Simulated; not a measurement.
## Run report: Os, field-gradient calculation

The run: field-gradient calculation of Os (P6₃/mmc, 2 atoms in the cell). Method and program: DFT, r2SCAN, all-electron PAW with datasets made for the crystal, scalar-relativistic, no spin polarisation.

The structure derives from an entry of the Crystallography Open Database. It belongs to a series of runs on one base structure; here: shortest bond scaled by 1, crystal datasets.

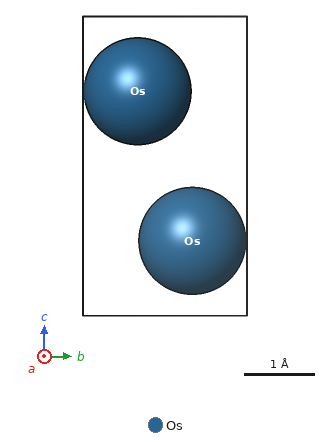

The input geometry (spheres-only view of the cell of the calculation, along the a axis).

### Input file
```yaml
crystal:
  lattice:
    - [2.7341, 0.0, 0.0]
    - [-1.36705, 2.3678000565, 0.0]
    - [0.0, 0.0, 4.3197]
  atoms:
    - { symbol: Os, position: [0.3333333333, 0.6666666667, 0.25] }
    - { symbol: Os, position: [0.6666666667, 0.3333333333, 0.75] }
kpoints:
  mp_grid: { grid: [13, 13, 7] }
scf:
  occupations: { method: fermi_dirac, width: 0.05 }
hamiltonian:
  xc: r2scan
  pseudopotentials: { kind: all_electron, datasets: crystal }
output:
  forces: true
  stress: true
  eigenvalues: true
  efg: { contact_densities: true }
```

Command:
```bash
dft run input.yaml --threads 1 --pin off --max-ram 2048MiB --backend cpu --events-out ev --progress --plain --runs-dir out
```

### What the program printed
```
hamiltonian.pseudopotentials.datasets: crystal makes datasets for this crystal and solves the spheres of its atoms anew in each pass: cutoff 300.0 eV, the density's 2100.0 eV; recipe c4f56a481fa3.33.16, for an error of 0.50 meV an atom under PBE, 1.0 meV for the cell; an energy difference from a run of another recipe may be off by several times the error for the cell, under r2SCAN by more, where some 0.1 meV an atom stays at smaller errors; Os in spheres of 1.334 Å, 16 of its electrons in bands
band count auto-derived: 21 (N_el = 32.0; filled up to band 16; 20 by the electrons, moments and atoms)
Os: output.efg is read without spin–orbit coupling, which moves field gradients at and beside such atoms by some per cent and up to a factor of two; PAW files take it under magnetization.noncollinear and magnetization.spin_orbit
Engine: dft, aarch64-unknown-linux-gnu
Pseudopotentials: kind: all_electron
Pseudopotential: Os, paw, valence charge 16, recommended cutoff 300 eV (normal), crystal/all_electron/r2scan/scalar/gaussian/Os, Koelling and Harmon's equation, gaussian nucleus
Functional definition: r2SCAN
  parameter k0 = 0.174
  parameter k1 = 0.065
  parameter a1 = 4.9479
  exchange = r2scan_x(k0 = k0, k1 = k1, a1 = a1)
  correlation = r2scan_c
Crystal: 2 atoms, lattice volume = 27.965 Å³
Basis set: ecut = 300 eV, 313 PW (Γ), exchange–correlation on 72×72×108 points (27 copies of the dense FFT grid, shifted against one another)
Bands: 21, of which v1, the nominal top of the filled ones, is band 16 counted from 1 (15 counted from 0)
Symmetry: 24 space group operations
Space group: P63/mmc (ITA 194), of the structure as read, at distance tolerance 3.0e-5 Å
k-points: 84 of 1183
Non-local potential: Os, projectors of the file, l = 0: 2, l = 1: 2, l = 2: 2
PAW form: soft (Blöchl's): semilocal exchange-correlation on the pseudo side does not see the compensation charge
PAW one-centre angular grid: Os, 590 points (default); XC on its mesh's 1807 points in the sphere
Initial density: superposition of atomic densities (neutral atoms: chi_scale 0, normalization atom)
Initial wavefunctions: pseudopotential atomic-orbital guess
Functional: x = r2scan, c = r2scan; τ floored in thin density (d = 2e-4 eV/Å³)
iter 1 solved again at ethr=1.13e-2 eV; its pass at ethr=1.00e-1 eV (dr2=3.62e0 eV) is discarded
SCF iter   1: F=—  HF=-938958.759821 eV  |F-HF|=—  |Δ(HF+E_count)|=         —  Δρ=1.17e-1  dr2=3.79e0  dr2_τ=3.61e-2  ethr=1.13e-2  ⟨swp⟩=2.2  Hψ=8893  notcnv=0
preconditioner: auto → none  [metal: Δε(μ)=0.004 eV  Ē_g=8.940 eV  σ=0.050 eV  W_gap=0.02  n_scr=8 (ndim 8)  ℏωp=28.1 eV  f_vac=0.000  D(μ)=1.19/eV (n_scr^D=8)  sad-step TF]
SCF iter   2: F=—  HF=-938958.299111 eV  |F-HF|=—  |Δ(HF+E_count)|=   4.61e-1  Δρ=7.69e-2  dr2=1.64e0  dr2_τ=1.16e-3  ethr=1.13e-2  ⟨swp⟩=2.0  Hψ=3528  notcnv=0
SCF iter   3: F=—  HF=-938957.911752 eV  |F-HF|=—  |Δ(HF+E_count)|=   3.87e-1  Δρ=2.78e-2  dr2=1.81e-1  dr2_τ=5.33e-3  ethr=5.13e-3  ⟨swp⟩=3.0  Hψ=4908  notcnv=0
iter 4 solved again at ethr=2.15e-6 eV; its pass at ethr=5.65e-4 eV (dr2=6.89e-4 eV) is discarded
SCF iter   4: F=—  HF=-938957.938453 eV  |F-HF|=—  |Δ(HF+E_count)|=   2.67e-2  Δρ=2.37e-3  dr2=6.85e-4  dr2_τ=3.59e-4  ethr=2.15e-6  ⟨swp⟩=3.0  Hψ=8488  notcnv=0
SCF iter   5: F=—  HF=-938957.941038 eV  |F-HF|=—  |Δ(HF+E_count)|=   2.59e-3  Δρ=1.07e-2  dr2=2.77e-2  dr2_τ=9.81e-4  ethr=2.14e-6  ⟨swp⟩=3.9  Hψ=5220  notcnv=0
SCF iter   6: F=—  HF=-938957.940616 eV  |F-HF|=—  |Δ(HF+E_count)|=   4.23e-4  Δρ=1.51e-4  dr2=4.00e-6  dr2_τ=1.10e-7  ethr=2.14e-6  ⟨swp⟩=3.7  Hψ=5043  notcnv=0
SCF iter   7: F=—  HF=-938957.944972 eV  |F-HF|=—  |Δ(HF+E_count)|=   4.36e-3  Δρ=6.95e-4  dr2=1.25e-5  dr2_τ=5.99e-5  ethr=1.25e-8  ⟨swp⟩=3.0  Hψ=5413  notcnv=0
SCF iter   8: F=—  HF=-938957.945052 eV  |F-HF|=—  |Δ(HF+E_count)|=   7.97e-5  Δρ=1.29e-4  dr2=6.20e-7  dr2_τ=3.32e-7  ethr=1.25e-8  ⟨swp⟩=3.0  Hψ=4536  notcnv=0
SCF iter   9: F=-938957.945055 eV  HF=-938957.945055 eV  |F-HF|=3.03e-9  |Δ(HF+E_count)|=   3.28e-6  Δρ=9.73e-6  dr2=1.38e-8  dr2_τ=1.06e-8  ethr=1.94e-9  ⟨swp⟩=3.0  Hψ=4135  notcnv=0
SCF 1 converged in 9 iterations: F = -938957.945063 eV  dr2 = 1.38e-8
  Residual-converged pass: ⟨swp⟩=3.0  Hψ=3286  notcnv=0  max |occ|·‖R‖ = 5.1e-6 eV (tolerance 5.3e-6 eV)  dr2=1.38e-8  dr2_τ=1.06e-8  dr2_onsite=1.63e-8  max |Δocc| = 4.5e-11
  greatest PAW one-centre occupation: 0.995 electrons in one spin orbital (limit 2), on the Os atom at site 0 (counted from 0), in its partial waves of l = 1
```

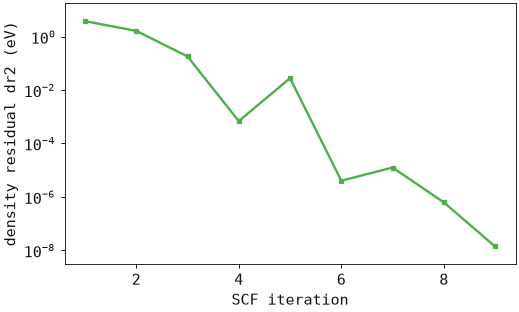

Convergence of the self-consistent field: density residual dr2 against the SCF iteration. The residual falls unevenly and jumps up by a factor of two or more 2 times on the way down.

```
SCF converged after 9 iterations
Free energy (F): -938957.945063 eV
Harris-Foulkes:  -938957.945063 eV  (|F-HF|=3.03e-9)
Internal energy: -938957.936691 eV  (E = F + TS)
E sigma→0 (E₀):  -938957.940877 eV
Entropy (-TS):   -0.008372 eV (-4.186 meV/atom)
Past the cutoff: the bands carry plane waves up to 2.50 times it, of which those up to 1.5 times it add -0.000912 eV an atom, each by itself; the spheres take 0.000536 eV an atom off the energy for waves past 2.50 times it
Past the cutoffs: a stress includes 0.0067 GPa for waves and charges beyond them, in addition to the slope of what the spheres take
In the spheres:  the bands' charges fall short by 2.6e-7 e at most (sound up to 1e-3)
Fermi energy:    32.613207 eV
--- Per-component energies (eV) ---
  E_band       = 51.280644
  E_kinetic    = 526.568549
  E_local      = -1183.325965  (includes V_loc(G=0)·N_el)
  E_nonlocal   = 230.963546
  E_hartree    = 722.143667
  E_xc         = -186.986611
  E_vxc        = -273.414335  (∫ρ·V_xc dr)
  E_paw        = -943016.042556  (= ΣΔE_a)
  E_vpaw       = -9083.416918  (= ΣTr[D̂ρ^β])
  E_vtau       = 22.299358  (kinetic-family band-sum trace: ∫τ·v_τ [+ j·A + Jᵃ·Aᵃ] dr)
  E_ewald      = -4418.580283
  E_smearing   = -0.008372  (= −TS)
  E_closure    = 8367.322962  (closes the sum)
  Σ components = -938957.945063   (vs F -938957.945063, Δ=0.00e0)
  The terms above E_closure are by the made datasets' own strengths, without shells solved beside the bands.
--- Forces (eV/Å), atoms counted from 1 ---
  atom   1  Os     0.00000000    -0.00000000     0.00000000
  atom   2  Os    -0.00000000     0.00000000     0.00000000
  max |Σ_I F_I| component: 3.70e-17 eV/Å
--- Stress (GPa, compression-positive) ---
        1.507957       0.000000       0.000000
        0.000000       1.507957      -0.000000
        0.000000      -0.000000      -0.494802
  P = ⅓ Tr σ = 0.8404 GPa (8.404 kbar)
--- PAW observables at the nuclei: V_zz in 10²¹ V/m², potentials from the cell's mean, atoms counted from 1 ---
  atom   1  Os V_zz =    -6.214526   η = 0.0000   by run symmetry: allowed
            electrostatic potential = -15469.953725 V   contact ρ = 10284984.814592 e/Å³
  atom   2  Os V_zz =    -6.214526   η = 0.0000   by run symmetry: allowed
            electrostatic potential = -15469.953725 V   contact ρ = 10284984.814592 e/Å³
--- Band table (eV; the first three rows and the last of 84) ---
  k-point 0: bands = ["-56.1057", "-55.9744", "-15.5293", "-14.5234", "-14.5234", "-14.3322", "-14.3322", "-14.2697", "21.1075", "24.3986", "29.3709", "29.3709", "29.6445", "30.2398", "30.2398", "30.9062", "30.9062", "32.5246", "34.3084"]
  k-point 1: bands = ["-56.0993", "-55.9809", "-15.4705", "-14.5141", "-14.5141", "-14.3417", "-14.3417", "-14.3360", "21.3742", "24.4318", "29.2192", "29.2192", "29.4904", "30.0703", "30.0703", "31.2945", "31.2945", "31.7125", "34.3367"]
  k-point 2: bands = ["-56.0812", "-55.9993", "-15.3039", "-14.5194", "-14.4877", "-14.4877", "-14.3685", "-14.3685", "22.1212", "24.4270", "29.0483", "29.0483", "29.1192", "29.6872", "29.6872", "30.1588", "32.1303", "32.1303", "34.2573"]
  k-point 83: bands = ["-55.9684", "-55.9656", "-15.2801", "-15.2704", "-15.0096", "-14.9256", "-14.5142", "-14.4941", "26.3000", "26.3147", "27.3295", "27.5650", "28.8192", "29.0163", "30.9071", "31.4308", "34.2287", "34.4914", "40.0323"]
```

### Results in brief

| quantity | value |
| --- | --- |
| outcome | converged |
| space group (tolerance 0.01 Å) | P6₃/mmc (194) |
| electrons in bands (core shells apart) | 32 |
| free energy | −938957.9451 eV |
| Fermi energy | 32.613 eV |
| pressure | 0.84 GPa |
| field gradient V_zz (10²¹ V/m²) | Os −6.21, Os −6.21 |
| largest force (length of the vector) | under 0.001 eV/Å |
| hardware | 1 thread of Arm Neoverse N1, 16 GiB of memory available, shared host |
| wall time | 32 s |
| peak memory | 0.62 GiB |

### Remarks

Warnings of the run: the field gradients leave out spin–orbit coupling. Spin–orbit coupling is left out, which matters for Os.
